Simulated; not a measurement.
## Single-point calculation of C₂H₅BO

The run: single-point calculation of C₂H₅BO. Method and program: RKS PBE-D4/def2-TZVPP.

The geometry comes from this level: PBE0-D4/def2-TZVP.

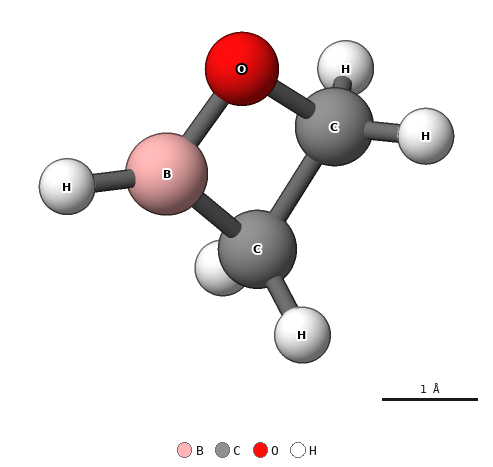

Figure 1. The structure (ball-and-stick view, seen at a tilt).

### The input
```yaml
crystal:
  periodic: [false, false, false]
  atoms:
    - {symbol: B, position_ang: [-0.441445, 0.645132, -0.905516]}
    - {symbol: C, position_ang: [0.251705, 0.580738, 0.512435]}
    - {symbol: C, position_ang: [0.108014, -0.918738, 0.224647]}
    - {symbol: O, position_ang: [-0.523938, -0.706902, -1.068670]}
    - {symbol: H, position_ang: [-0.827513, 1.450723, -1.698429]}
    - {symbol: H, position_ang: [-0.317768, 0.948940, 1.366519]}
    - {symbol: H, position_ang: [1.276647, 0.945790, 0.587063]}
    - {symbol: H, position_ang: [-0.564912, -1.471267, 0.883148]}
    - {symbol: H, position_ang: [1.039208, -1.474418, 0.098802]}
basis:
  gaussian: {orbitals: def2-TZVPP}
hamiltonian: {xc: pbe, dispersion: d4}
```

Run on 2 threads of Arm Neoverse V1, 23 GiB of memory available, shared host.

Command:
```bash
dft run in.yaml --threads 2 --pin off --events-out ev --progress --plain --max-ram 4352MiB
```

### What the program printed
```
Functional definition: PBE
  name "PBE"
  cite "Perdew, Burke & Ernzerhof, Phys. Rev. Lett. 77, 3865 (1996) doi:10.1103/PhysRevLett.77.3865"
  parent pbe
  parameter kappa = 0.804
  parameter beta = 0.06672455060314922
  exchange = pbe_x(kappa = kappa, mu = beta*pi^2/3)
  correlation = pbe_c(beta = beta)
975 factors; their error is unknown
mean field evaluation 1: about -4864.2645 eV, gradient 6.8e1 eV
mean field evaluation 2: about -4840.6930 eV, gradient 1.2e2 eV
mean field evaluation 4: about -4874.3486 eV, gradient 1.3e1 eV
mean field evaluation 8: about -4874.6639 eV, gradient 1.9e-1 eV
mean field evaluation 16: about -4874.6363 eV, gradient 2.8e-4 eV
mean field -4874.63634430 eV, -179.1395815059 hartree, gradient 5.3e-5 eV, S^2 0.000000; 0 other end points of the search recorded, 0 dependent functions left out
reference -4874.63638521 eV, -179.1395830094 hartree; 15, 15 occupied and 179, 179 virtual orbitals, 975 factors
Total energy: -4874.76889370 eV, -179.1444526065 hartree
```

### Results in brief

| quantity | value |
| --- | --- |
| outcome | converged |
| total energy | −4874.7689 eV |
| mean-field energy | −4874.6364 eV |
| dispersion energy | −0.1325 eV |
| SCF solution under orbital rotations | stable |
| wall time | 1.9 s (CPU time 3.8 s) |
| peak memory | 0.19 GiB |
